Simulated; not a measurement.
# Charge states of Li_i in Li₂ZnCl₄

A Li interstitial, placed in a void with 4 neighbours (Li_i) in Li₂ZnCl₄ (Fd3̄m), in a supercell of 56 atoms. The total energies were computed with r²SCAN, at geometries from PBEsol. Formation energies are given with chemical potentials of the pure elements. For Li this is the Li-rich limit, where the defect costs the least; other conditions shift all charge states alike. The solid line is the lowest formation energy, dotted lines continue each charge state, and the slope is the charge.

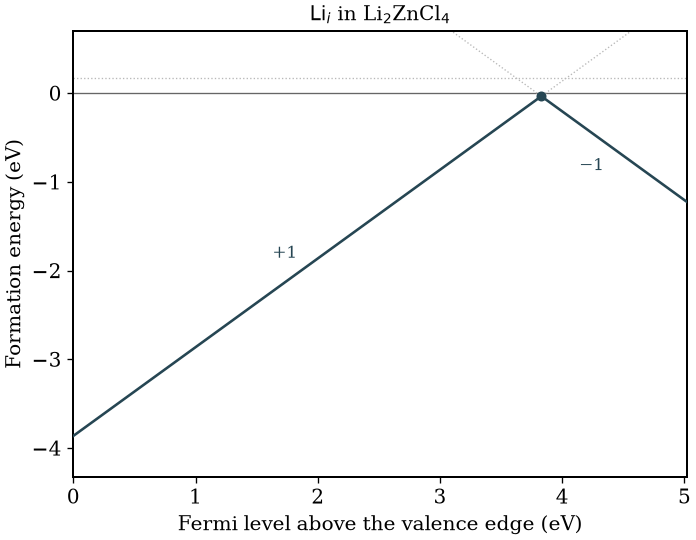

From the valence edge to the conduction edge the lowest charge state goes +1 → −1. The transition level is ε(+1/−1) = 3.83 eV, counted from the valence edge. 0 is never the lowest state: the defect goes from +1 straight to −1, which is called negative-U behaviour. The formation energy is negative throughout the gap, which means that the host isn't stable against this defect under these conditions.

Charge states from +1 to −1 were run. Only this site was run; in some charge states another one may be lower. Charged states carry corrections for the periodic images and the potential's zero, of up to 0.33 eV. The gap is 5.02 eV in r²SCAN, as a rule still less than the measured one. The host's structure is taken as given; whether Li₂ZnCl₄ has it at room conditions isn't tested.

Measured cost of this study's runs, whether or not they are used above, all on 4 threads of Intel Xeon 6975P-C (Granite Rapids), shared host:

| run | level | formula | atoms | charge | k-mesh | cutoff | wall time |
| --- | --- | --- | --- | --- | --- | --- | --- |
| SCF | r2SCAN | Li17Zn8Cl32 | 57 | -1 | 1×1×1 | 500 eV | 16 s |
| SCF | r2SCAN, spin-polarised | Li17Zn8Cl32 | 57 | 0 | 1×1×1 | 500 eV | 38 s |
| SCF | r2SCAN | Li17Zn8Cl32 | 57 | +1 | 1×1×1 | 500 eV | 14 s |
| SCF | r2SCAN | Li2ZnCl4 | 56 | 0 | 1×1×1 | 500 eV | 10 s |
| SCF and bands | r2SCAN | Li2ZnCl4 | 14 | 0 | 5×5×5 | 500 eV | 11 s |
| place-levels (post-processing) | r2SCAN | Li17Zn8Cl32 | 57 | 0 | – | – | 0.21 s |

Each time is that of one step. Some steps read the files of earlier runs, which need not all be listed here.
